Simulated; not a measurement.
**Run report: CdTe, single-point calculation**

- system: CdTe (F-43m, 2 atoms in the cell)
- method: DFT r2SCAN, scalar-relativistic, plane waves, PAW, no spin polarisation

The structure derives from a Materials Project entry. Figures and captions count atoms from 1; the log counts them from 0 in places.

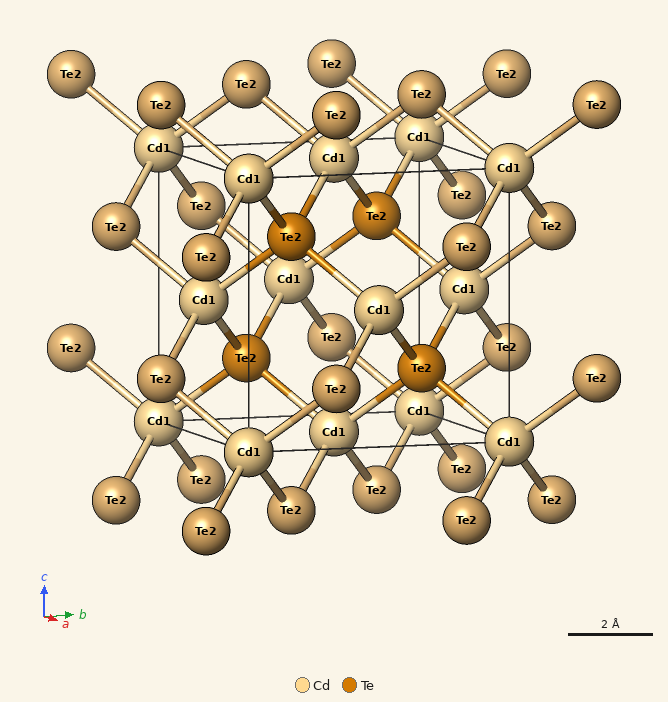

**Figure 1.** The structure (ball-and-stick view of the cell 4 times as large as that of the calculation, set on its symmetry axes, seen slightly off an axis; neighbours outside the cell are drawn fainter; atoms are numbered from 1 in the order of the input).

Results in brief:

- outcome: converged
- space group (tolerance 0.01 Å): F-43m (216)
- electrons treated: 36
- free energy: −15264.1364 eV
- Fermi energy: 7.261 eV
- gap on the k-point mesh: 1.15 eV
- pressure: −0.11 GPa
- largest force (length of the vector): under 0.001 eV/Å
- hardware: 8 threads of Intel Xeon @ 2.50GHz (Skylake/Cascade Lake), 64 GiB of memory available, shared host
- wall time: 1.1 s (CPU time 6.1 s)
- peak memory: 0.66 GiB

Input file:
```yaml
crystal:
  lattice:
    - [0.0, 3.28211356, 3.28211356]
    - [3.28211356, 0.0, 3.28211356]
    - [3.28211356, 3.28211356, 0.0]
  atoms:
    - { symbol: Cd, position: [0.0, 0.0, 0.0] }
    - { symbol: Te, position: [0.75, 0.75, 0.75] }
basis:
  ecutwfc: 500
kpoints:
  mp_grid: { grid: [6, 6, 6] }
hamiltonian:
  xc: r2scan
scf:
  occupations: { method: gaussian, width: 0.1 }
output:
  forces: true
  stress: true
  eigenvalues: true
```

Run as:
```bash
dft run input.yaml --threads 8 --pin off --max-ram 20480MiB --backend cpu --events-out ev --progress --plain --runs-dir out
```

The program's output:
```
Engine: dft, x86_64-unknown-linux-gnu
Pseudopotentials: kind: paw
Pseudopotential: Cd, paw, valence charge 20, recommended cutoff 500 eV (meta_gga), Cd.paw
Pseudopotential: Te, paw, valence charge 16, recommended cutoff 500 eV (meta_gga), Te.paw
Functional definition: r2SCAN
  parameter k0 = 0.174
  parameter k1 = 0.065
  parameter a1 = 4.9479
  exchange = r2scan_x(k0 = k0, k1 = k1, a1 = a1)
  correlation = r2scan_c
Crystal: 2 atoms, lattice volume = 70.712 Å³
Basis set: ecut = 500 eV, 1807 PW (Γ), exchange–correlation on 144×144×144 points (64 copies of the dense FFT grid, shifted against one another)
Bands: 22, of which v1, the nominal top of the filled ones, is band 18 counted from 1 (17 counted from 0)
Symmetry: 24 space group operations
Space group: F-43m (ITA 216), of the structure as read, at distance tolerance 4.1e-5 Å
k-points: 16 of 216 (time reversal used)
Non-local potential: Cd, projectors of the file, l = 0: 3, l = 1: 2, l = 2: 2, l = 3: 1
Non-local potential: Te, projectors of the file, l = 0: 2, l = 1: 2, l = 2: 2, l = 3: 2
PAW form: soft (Blöchl's): semilocal exchange-correlation on the pseudo side does not see the compensation charge
PAW frozen core: Cd, regenerated for the run's functional (the file was generated under x = pbe(κ = 0.804, μ = 0.2195149727645171), c = pbe(β = 0.06672455060314922))
PAW frozen core: Te, regenerated for the run's functional (the file was generated under x = pbe(κ = 0.804, μ = 0.2195149727645171), c = pbe(β = 0.06672455060314922))
PAW one-centre angular grid: Cd, 590 points (default); XC on 160 Gauss nodes
PAW one-centre angular grid: Te, 590 points (default); XC on 160 Gauss nodes
Initial density: superposition of atomic densities (neutral atoms: chi_scale 0, normalization atom), corrected by the library's trained network
Initial wavefunctions: pseudopotential atomic-orbital guess
Functional: x = r2scan, c = r2scan; τ floored in thin density (d = 2e-4 eV/Å³)
SCF iter   1: F=—  HF=-15264.129937 eV  |F-HF|=—  |Δ(HF+E_count)|=         —  Δρ=4.39e-3  dr2=8.30e-3  dr2_τ=1.07e-2  ethr=1.77e-3  ⟨swp⟩=5.9  Hψ=1641  notcnv=0
preconditioner: auto → none  [insulator: Δε(μ)=1.109 eV  Ē_g=11.913 eV  σ=0.100 eV  W_gap=1.00  n_scr=14 (ndim 8)  ℏωp=18.7 eV  f_vac=0.200  D(μ)=0.00/eV (n_scr^D=0)  ε∞_Penn≈3.5]
SCF iter   2: F=—  HF=-15264.135578 eV  |F-HF|=—  |Δ(HF+E_count)|=   5.64e-3  Δρ=2.22e-3  dr2=1.49e-3  dr2_τ=3.32e-4  ethr=2.31e-5  ⟨swp⟩=2.8  Hψ=812  notcnv=0
SCF iter   3: F=—  HF=-15264.136230 eV  |F-HF|=—  |Δ(HF+E_count)|=   6.52e-4  Δρ=9.89e-4  dr2=3.51e-4  dr2_τ=3.99e-5  ethr=4.15e-6  ⟨swp⟩=2.0  Hψ=480  notcnv=0
SCF iter   4: F=—  HF=-15264.136387 eV  |F-HF|=—  |Δ(HF+E_count)|=   1.57e-4  Δρ=8.46e-5  dr2=3.84e-6  dr2_τ=2.95e-7  ethr=9.74e-7  ⟨swp⟩=2.0  Hψ=640  notcnv=0
SCF iter   5: F=—  HF=-15264.136402 eV  |F-HF|=—  |Δ(HF+E_count)|=   1.53e-5  Δρ=2.68e-5  dr2=2.25e-7  dr2_τ=2.03e-8  ethr=1.07e-8  ⟨swp⟩=2.4  Hψ=629  notcnv=0
SCF iter   6: F=-15264.136402 eV  HF=-15264.136402 eV  |F-HF|=6.84e-9  |Δ(HF+E_count)|=   1.82e-7  Δρ=6.13e-6  dr2=9.40e-9  dr2_τ=1.00e-9  ethr=2.78e-10  ⟨swp⟩=6.7  Hψ=1543  notcnv=0
SCF 1 converged in 6 iterations: F = -15264.136402 eV  dr2 = 9.40e-9
  greatest PAW one-centre occupation: 1.001 electrons in one spin orbital (limit 2), on the Cd atom at site 0 (counted from 0), in its partial waves of l = 1
SCF converged after 6 iterations
Free energy (F): -15264.136402 eV
Harris-Foulkes:  -15264.136402 eV  (|F-HF|=6.84e-9)
Internal energy: -15264.136402 eV  (E = F + TS)
E sigma→0 (E₀):  -15264.136402 eV
Fermi energy:    7.260731 eV
--- Per-component energies (eV) ---
  E_band       = -842.850920
  E_kinetic    = 685.197483
  E_local      = -5504.851734  (includes V_loc(G=0)·N_el)
  E_nonlocal   = -275.660710
  E_hartree    = 2769.499554
  E_xc         = -283.175060
  E_vxc        = -357.212958  (∫ρ·V_xc dr)
  E_paw        = -8793.037791  (= ΣΔE_a)
  E_vpaw       = -953.540959  (= ΣTr[D̂ρ^β])
  E_aug_tail   = -0.000033  (compensation charges beyond the density's cutoff)
  E_vtau       = 24.219850  (kinetic-family band-sum trace: ∫τ·v_τ [+ j·A + Jᵃ·Aᵃ] dr)
  E_ewald      = -3861.828196
  E_core_change = -0.279915  (= ΣΔE_core)
  E_smearing   = -0.000000  (= −TS)
  E_closure    = -0.000000  (closes the sum)
  Σ components = -15264.136402   (vs F -15264.136402, Δ=0.00e0)
--- Forces (eV/Å), atoms counted from 1 ---
  atom   1  Cd    -0.00000000     0.00000000    -0.00000000
  atom   2  Te     0.00000000    -0.00000000     0.00000000
  max |Σ_I F_I| component: 1.25e-16 eV/Å
--- Stress (GPa, compression-positive) ---
       -0.107227      -0.000000      -0.000000
       -0.000000      -0.107227       0.000000
       -0.000000       0.000000      -0.107227
  P = ⅓ Tr σ = -0.1072 GPa (-1.072 kbar)
--- Band table (eV; the first three rows and the last of 16) ---
  k-point 0: bands = ["-98.1797", "-58.3320", "-58.3320", "-58.3320", "-30.0028", "-30.0028", "-30.0028", "-29.9928", "-29.9928", "-4.6197", "-1.7932", "-1.7932", "-1.7932", "-1.5431", "-1.5431", "6.6787", "6.6787", "6.6787", "7.8334", "11.7560", "11.7560", "11.7560"]
  k-point 1: bands = ["-98.1797", "-58.3320", "-58.3320", "-58.3320", "-30.0028", "-30.0027", "-30.0027", "-29.9928", "-29.9928", "-4.5258", "-1.7757", "-1.7757", "-1.7060", "-1.5439", "-1.5439", "5.0548", "6.4671", "6.4671", "8.8693", "11.7953", "12.0842", "12.0842"]
  k-point 2: bands = ["-98.1798", "-58.3320", "-58.3320", "-58.3320", "-30.0028", "-30.0025", "-30.0025", "-29.9927", "-29.9927", "-4.3399", "-1.7450", "-1.7450", "-1.5402", "-1.5402", "-1.4277", "3.2345", "6.1063", "6.1063", "8.9848", "12.3486", "12.3486", "13.2513"]
  k-point 15: bands = ["-98.1797", "-58.3321", "-58.3320", "-58.3320", "-30.0030", "-30.0024", "-30.0022", "-29.9928", "-29.9925", "-4.1395", "-1.6677", "-1.6660", "-1.5859", "-1.5306", "-1.0000", "2.6242", "4.5616", "4.6731", "10.6949", "10.8062", "13.8057", "14.0709"]
```
